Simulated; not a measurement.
# Charge state +2 of B_i (4-fold void) in MgB2C2 (Pnnm), part 2 of 2

Wanted: the geometry of B_i (4-fold void) at charge +2 in MgB2C2 (Pnnm), and the states that it brings. We take a cell of 80 host atoms with 1 B put in.

Plane-wave PAW DFT, LDA; relaxation and single points of a defect supercell at fixed charge in a uniform background.

So far: Set-up; Relaxing the atoms, LDA.

**2. Relaxing the atoms, LDA (continued)**

Level of this step: plane-wave PAW DFT, LDA; relaxation of all atoms of a defect supercell at fixed charge in a uniform background.

The steps of the relaxation:

| step | energy less that of the first step (eV) | largest force component (eV/Å) |
| --- | --- | --- |
| 1 | 0.0000 | 4.1635 |
| 2 | -4.5896 | 1.8725 |
| 3 | -6.5899 | 1.0233 |
| 4 | -7.0548 | 0.8232 |
| 5 | -7.2074 | 0.1548 |
| 6 | -7.1998 | 0.2774 |
| 7 | -7.2340 | 0.0715 |
| 8 | -7.2402 | 0.0419 |
| 9 | -7.1927 | 0.4327 |
| 10 | -7.2412 | 0.0350 |
| 11 | -7.2414 | 0.0309 |
| 12 | -7.2413 | 0.0204 |
| 13 | -7.2414 | 0.0309 |
| 14 | -7.2413 | 0.0205 |
| 15 | -7.2416 | 0.0029 |

Relaxation steps 6, 9, 12, 14 were tried and not accepted.

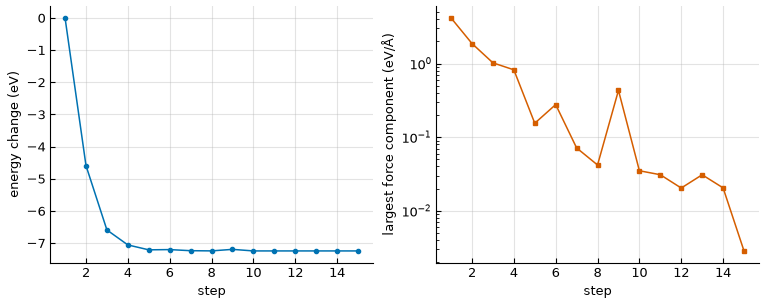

Energy and largest force along the relaxation.

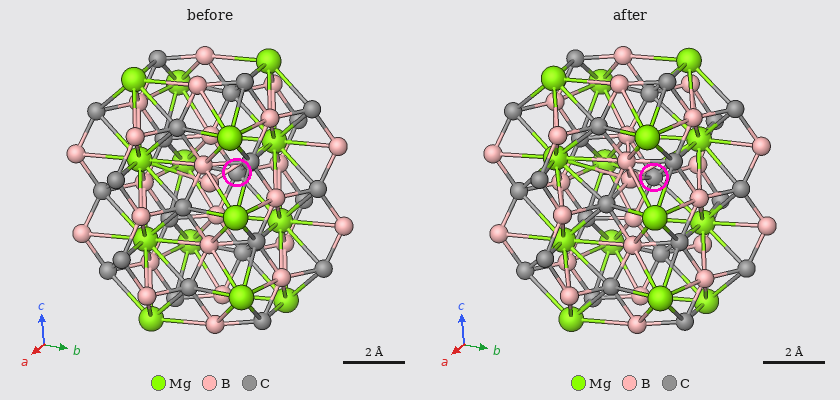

Before and after: the atoms that start within 5 Å of the centre. C56, which moves most, is ringed if it is among them.

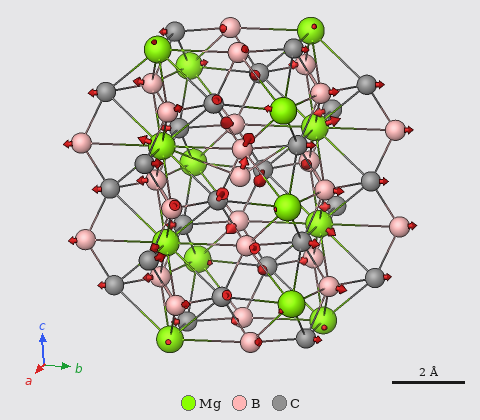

Displacements in the relaxation from the typed sites near the centre, exaggerated, the mean shift taken out; the longest in the cell stands for 0.46 Å.

The atoms that moved most (Å, from the sites as typed, ahead of the random displacement, the mean shift of all atoms taken out):

| atom | dx | dy | dz | length |
| --- | --- | --- | --- | --- |
| C56 | 0.205 | 0.413 | -0.023 | 0.462 |
| C54 | -0.210 | -0.394 | -0.026 | 0.447 |
| B71 | 0.165 | 0.182 | 0.068 | 0.255 |
| B69 | -0.149 | -0.169 | 0.070 | 0.235 |
| B51 | 0.130 | 0.099 | -0.056 | 0.173 |
| B49 | -0.133 | -0.089 | -0.061 | 0.171 |
| Mg63 | -0.142 | 0.064 | 0.048 | 0.163 |
| Mg64 | 0.115 | -0.078 | 0.049 | 0.148 |

The largest force component ends at 0.0029 eV/Å, within the tolerance of 0.02 eV/Å. The energy fell by 7.24 eV, counted from the randomly displaced start.

Neighbours of B81 at the end:

| atom | distance (Å) |
| --- | --- |
| C56 | 1.633 |
| C54 | 1.644 |
| B69 | 1.823 |
| B71 | 1.843 |
| B49 | 2.386 |
| B51 | 2.406 |
| C79 | 2.452 |
| C77 | 2.559 |

Among the atoms that came to bonding distance: C56–B81 1.63 Å (from 2.04); B69–B81 1.82 Å (from 2.04); B71–B81 1.84 Å (from 2.04).

**3. Levels and charges at this geometry**

This run also reports how far each state near the gap is spread, and the spin density at the nuclei.

qp2_M1.point/input.yaml

```yaml
crystal:
  checkpoint: "../qp2_M1.relax.run"
  host: checkpoint
total_charge: 2
basis:
  ecutwfc: 420
  xc_grid: 2
hamiltonian:
  xc: lda
kpoints:
  mp_grid: { grid: [1, 1, 1], shift: [0.25, 0.25, 0.25] }
magnetization:
  spin_polarized: true
  initial_magnetization: 1
  spin_locking: { lock_magnetization: hard }
scf:
  occupations: { method: fixed }
  max_iter: 80
output:
  forces: true
  eigenvalues: true
  charged_corrections:
    epsilon: [10.44, 6.47, 9.4]
    static_epsilon: [15.65, 10.18, 13.2]
    defect_position: [0.25, 0.75, 0.647256]
  eigenstates: { localisation: true }
  populations: true
  efg: {}
checkpoint:
  write: "../qp2_M1.point.run"
  compress: false
  write_wavefunctions: false
  write_every: 100000
```

Launch:

```bash
> dft run input.yaml --threads 4 --pin off --max-ram 6594MiB --backend cpu --events-out ev --progress --plain --runs-dir out
```

Numbers of over 12 decimals in the logs are rounded to 6 here.

Output:

```text
[...]
crystal.checkpoint: the structure is that of <dir>, a `relax` run, at its step 15: its result, under lda at a charge of 2 e; 81 atoms read, 0 with a starting moment; no density is read with it (checkpoint.read); crystal.structure_sha256 for this input is
[...]
Crystal: 81 atoms, lattice volume = 711.194 Å³
Basis set: ecut = 420 eV, 13849 PW (Γ), exchange–correlation on 120×120×150 points (8 copies of the dense FFT grid, shifted against one another)
Bands: 274, of which v1, the nominal top of the filled ones, is band 193 counted from 1 (192 counted from 0)
Symmetry: 1 space group operations
[...]
k-points: 1
[...]
Starting moments: Σ|m| = 1 μB on 81 of 81 sites
[...]
SCF iter   1: F=—  HF=-43213.584201 eV  |F-HF|=—  |Δ(HF+E_count)|=         —  Δρ=5.97e-2 (↑5.88e-2 ↓5.97e-2)  dr2=1.21e2  dr2_m=5.81e-2  M=1.000 μB ∫|m|=1.003 μB  β_m=0.30  ethr=3.10e-3  ⟨swp⟩=5.0  Hψ=1825  notcnv=0  defer=154
[...]
SCF iter  11: F=-43171.072582 eV  HF=-43171.072582 eV  |F-HF|=9.52e-9  |Δ(HF+E_count)|=   4.37e-9  Δρ=6.48e-7 (↑6.48e-7 ↓6.38e-7)  dr2=1.66e-8  dr2_m=1.05e-11  M=1.000 μB ∫|m|=1.038 μB  ethr=2.60e-11  ⟨swp⟩=17.0  Hψ=3614  notcnv=0
SCF 1 converged in 11 iterations: F = -43171.072582 eV  dr2 = 1.66e-8
[...]
SCF converged after 11 iterations
Stability checked in part: among states of this total moment the steps that led to this state did not find it unstable. No probe was made; neither looks for a lower state of another moment (fixed_total_moment; see scf.lower_state_search)
Magnetization: 1.0000 μB (193.0000 up, 192.0000 down)
Absolute magnetization: 1.0387 μB (∫|ρ↑−ρ↓|, with the PAW one-centre terms)
[...]
Per-site moments (μB) at R_I (Å): [(0.000680361, 0.948159), (0.000875275, 0.948381), (0.000489525, 0.946600), [... 78 left out ...]
Free energy (F): -43171.072582 eV
[...]
Internal energy: -43171.072582 eV  (E = F + TS)
E sigma→0 (E₀):  -43171.072582 eV
Fermi energy:    8.528830 (↑ 8.528830, ↓ 8.132561) eV
[...]
--- Forces (eV/Å), atoms counted from 1 ---
  atom   1  Mg     0.00025235    -0.00061627    -0.00000161
  atom   2  Mg     0.00015033    -0.00075642    -0.00007435
  [... 46 atoms left out ...]
  atom  49  B      0.00106448    -0.00072938     0.00036362
  [... 1 atom left out ...]
  atom  51  B      0.00107345     0.00039146     0.00175069
  [... 2 atoms left out ...]
  atom  54  C      0.00167861    -0.00029824     0.00043079
  [... 1 atom left out ...]
  atom  56  C      0.00112375    -0.00154332    -0.00055290
  [... 7 atoms left out ...]
  atom  64  Mg     0.00050642     0.00025472    -0.00034298
  [... 4 atoms left out ...]
  atom  69  B      0.00035756     0.00135068     0.00119718
  [... 1 atom left out ...]
  atom  71  B      0.00088004    -0.00025218    -0.00133458
  [... 5 atoms left out ...]
  atom  77  C      0.00004424    -0.00027115    -0.00232399
  [... 1 atom left out ...]
  atom  79  C      0.00049300     0.00162183     0.00131840
  [... 1 atom left out ...]
  atom  81  B     -0.00083805     0.00056819     0.00041680
  max |Σ_I F_I| component: 2.23e-5 eV/Å
--- PAW observables at the nuclei: V_zz in 10²¹ V/m², potentials from the cell's mean, atoms counted from 1 ---
  [... 96 lines on atoms farther from the defect left out ...]
  atom  49  B  V_zz =    +3.022549   η = 0.3868   by run symmetry: allowed
            electrostatic potential = -325.104318 V   contact ρ = 476.252661 e/Å³   contact ρ_s (e/Å³): all electrons +0.029676, valence +0.034595
  [... 2 lines on atoms farther from the defect left out ...]
  atom  51  B  V_zz =    +3.015637   η = 0.3812   by run symmetry: allowed
[...]
atom  54  C  V_zz =    +1.845778   η = 0.5546   by run symmetry: allowed
[...]
atom  56  C  V_zz =    +1.820231   η = 0.6444   by run symmetry: allowed
[...]
atom  64  Mg V_zz =    +0.997306   η = 0.5197   by run symmetry: allowed
[...]
atom  69  B  V_zz =    +1.906598   η = 0.8653   by run symmetry: allowed
[...]
atom  71  B  V_zz =    +1.847811   η = 0.9066   by run symmetry: allowed
[...]
atom  77  C  V_zz =    +3.006149   η = 0.1901   by run symmetry: allowed
[...]
atom  79  C  V_zz =    +3.368914   η = 0.1554   by run symmetry: allowed
[...]
atom  81  B  V_zz =    +1.823016   η = 0.1040   by run symmetry: allowed
[...]
F Makov-Payne    = n/a  (the rows are of the electrons' constant alone; dft place-levels tells what screens the charge)
[...]
--- Band table (eV) ---
[...]
--- Löwdin populations: 81 sites ---
  site symbol       q [e]    m [muB]
     0     Mg      8.3025     0.0006
     1     Mg      8.3026     0.0002
  [... 46 atoms left out ...]
    48      B      3.0691     0.0082
  [... 1 atom left out ...]
    50      B      3.0689     0.0064
  [... 2 atoms left out ...]
    53      C      4.5483     0.0294
  [... 1 atom left out ...]
    55      C      4.5430     0.0338
  [... 7 atoms left out ...]
    63     Mg      8.2967     0.0004
  [... 4 atoms left out ...]
    68      B      3.1075     0.0465
  [... 1 atom left out ...]
    70      B      3.1029     0.0578
  [... 5 atoms left out ...]
    76      C      4.5750     0.0912
  [... 1 atom left out ...]
    78      C      4.5481     0.0617
  [... 1 atom left out ...]
    80      B      2.8780     0.2068
  spilling = 0.004954 (of n_electrons = 385.000000)
```

Wall time 43 s (4 threads of Arm Neoverse V1, shared host); peak memory 2.1 GiB; 2.8 min of CPU time.

States next to the filling edge at the first k-point, on the run's own zero (eigenstates.tsv). The participation number counts the atoms that a state is spread over, of 81; bands count from 0.

| spin | band | energy (eV) | occupation | participation | largest share on | share |
| --- | --- | --- | --- | --- | --- | --- |
| down | 186 | 7.529 | 1.00 | 43.8 | C76 | 0.06 |
| down | 187 | 7.605 | 1.00 | 43.0 | C35 | 0.05 |
| down | 188 | 7.675 | 1.00 | 47.8 | C14 | 0.04 |
| down | 189 | 7.749 | 1.00 | 60.8 | C19 | 0.03 |
| down | 190 | 7.860 | 1.00 | 54.6 | C15 | 0.04 |
| down | 191 | 8.133 | 1.00 | 52.2 | C15 | 0.04 |
| down | 192 | 8.723 | 0.00 | 24.3 | B81 | 0.14 |
| down | 193 | 9.597 | 0.00 | 40.3 | B81 | 0.08 |
| down | 194 | 9.785 | 0.00 | 46.0 | B67 | 0.07 |
| down | 195 | 9.919 | 0.00 | 44.9 | B46 | 0.08 |
| down | 196 | 10.037 | 0.00 | 52.6 | B48 | 0.05 |
| up | 187 | 7.590 | 1.00 | 42.4 | C35 | 0.05 |
| up | 188 | 7.662 | 1.00 | 47.6 | C39 | 0.04 |
| up | 189 | 7.734 | 1.00 | 60.6 | C19 | 0.03 |
| up | 190 | 7.843 | 1.00 | 53.9 | C15 | 0.04 |
| up | 191 | 8.118 | 1.00 | 52.0 | C15 | 0.04 |
| up | 192 | 8.529 | 1.00 | 24.9 | B81 | 0.14 |
| up | 193 | 9.555 | 0.00 | 38.2 | B81 | 0.09 |
| up | 194 | 9.758 | 0.00 | 46.4 | B67 | 0.06 |
| up | 195 | 9.892 | 0.00 | 43.6 | B46 | 0.08 |
| up | 196 | 10.013 | 0.00 | 52.2 | B48 | 0.05 |
| up | 197 | 10.280 | 0.00 | 55.0 | B12 | 0.04 |

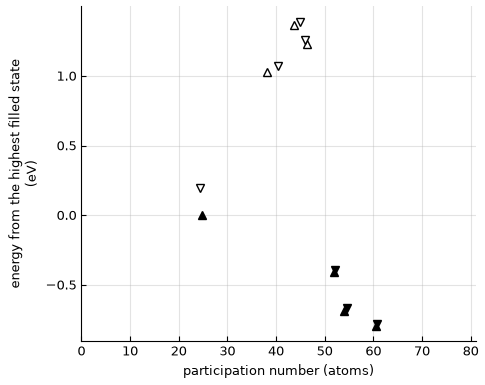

States next to the filling edge at the first k-point: energy against spread. Filled marks are occupied, open marks empty; triangles up and down are the spins.

Under LDA at one point at (¼, ¼, ¼), the highest filled state is spin up, spread over 25 of 81 atoms, and the lowest empty one, 0.19 eV above it, is spin down, spread over 24 of 81 atoms.

Valence electrons by atom (Löwdin), nearest atoms first, with the excess over far atoms of the same element, which can also hold differences between inequivalent host sites (the log counts sites from 0):

| atom | distance from the centre (Å) | electrons | excess |
| --- | --- | --- | --- |
| B81 | 0.14 | 2.878 | -0.247 |
| C54 | 1.61 | 4.548 | -0.078 |
| C56 | 1.61 | 4.543 | -0.083 |
| B71 | 1.91 | 3.103 | -0.022 |
| B69 | 1.92 | 3.108 | -0.018 |
| B51 | 2.29 | 3.069 | -0.056 |
| B49 | 2.30 | 3.069 | -0.056 |
| C79 | 2.55 | 4.548 | -0.078 |

The largest moments in the atoms' spheres: B81 0.08, C77 0.04, C79 0.02, C56 0.02, B71 0.02, C54 0.02 μB.

Contact couplings A = (2/3) μ0 ge μB gN μN ρs / (2S h), for each element's most abundant magnetic isotope:

| atom | isotope | distance from the centre (Å) | contact spin density (e/Å³) | A (MHz) |
| --- | --- | --- | --- | --- |
| B81 | 11B | 0.14 | 0.233 | 49.4 |
| B51 | 11B | 2.29 | 0.0339 | 7.2 |
| B49 | 11B | 2.30 | 0.0297 | 6.3 |
| B71 | 11B | 1.91 | -0.0163 | -3.5 |
| B68 | 11B | 4.17 | 0.0163 | 3.5 |
| C34 | 13C | 3.54 | 0.0203 | 3.4 |
| B69 | 11B | 1.92 | -0.0149 | -3.2 |
| B45 | 11B | 2.73 | -0.0127 | -2.7 |
| Mg64 | 25Mg | 2.68 | 0.0613 | -2.5 |
| C76 | 13C | 3.16 | -0.0143 | -2.4 |

From the caveats of place-levels on the LDA run of this state at one point at (¼, ¼, ¼), each cut to its opening words:

- charge +2 (1 μB): how wide its charge is, is not read beside other atoms or cores, and a band state would take no correction
- charge +2 (1 μB): a band-filling correction moves a carrier to the host's band edge, which changes its energy by -0.109 eV
- charge +2 (1 μB): its alignment with the host at atomic sites is doubtful: the mean over the far sites moves by -0.0764 eV from their farther parts to their nearer, more than [...]
- charge +2 (1 μB): the far atoms show a dipole or second moment of the defect's charge, for which the correction takes or leaves out 0.074 eV: further moments aren't read, and [...]
- charge +2 (1 μB): its displacements don't fall off away from the defect: farther atoms stand 0.077 Å off the host's places

**4. Results**

```yaml
charge: +2
total_moment: 1.00 μB, locked in the input
energy_gained_in_the_first_finished_relaxation_of_this_state_as_set_up: 7.24 eV, from the start as set up
largest_displacement_from_the_places_given_at_the_start: 0.46 Å
neighbours_of_b81: C 1.63, C 1.64, B 1.82, B 1.84, B 2.39, B 2.41, C 2.45 Å
highest_filled_state_at_the_first_k_point: spin up, spread over 25 of 81 atoms
lowest_empty_state_at_the_first_k_point: 0.19 eV above it, spin down, spread over 24 of 81 atoms
```

**Reading.** At charge +2 the cell relaxes by 7.24 eV from its start (a figure that depends in part on that start) in its first finished relaxation; after the last one (LDA) atoms stand up to 0.46 Å from the places given at the start; at the first k-point the highest filled state is spread over 25 of 81 atoms and the lowest empty one lies 0.19 eV above it. place-levels (LDA) holds charge +2 at 1 μB, and puts (+3/+2) at -0.03 eV (with band filling) (no change of the lowest state) and (+2/+1) at -0.37 eV (with band filling) (no change of the lowest state) above the valence top, with a gap of 1.18 eV. The energy fell by 7.242 eV from the randomly displaced start; against the sites as typed, C56 ends farthest off, by 0.46 Å, once the mean shift is taken out. Under LDA at one point at (¼, ¼, ¼), the place-levels run that reads this state adds a band-filling term of -0.11 eV, which it does where it finds carriers beyond a band edge of the host. Under LDA the spin or a carrier reads as spread out; as far as it is, those hyperfine couplings shrink as the cell grows and aren't those of a centre alone. Limits: one k-point off the zone centre stands for the whole zone; the images are only 8.4 Å apart; LDA makes the gap too small and tends to spread out bound carriers.

[Logs are printed without paths, hosts, clocks, repeated set-up lines and the standing remarks that a program may print on its own settings, such as how far it seeks lower states.]

[Hosts, paths, dates, database ids (printed as entryN), source tags and the programs' standing remarks are cut or masked in the printed files.]

[A defect's name tells the site on which it was built; relaxed atoms can leave that site.]

[For some hosts the program warned that the k-mesh of the response run may be too coarse for force constants and the static dielectric constant; such warnings are not shown here.]
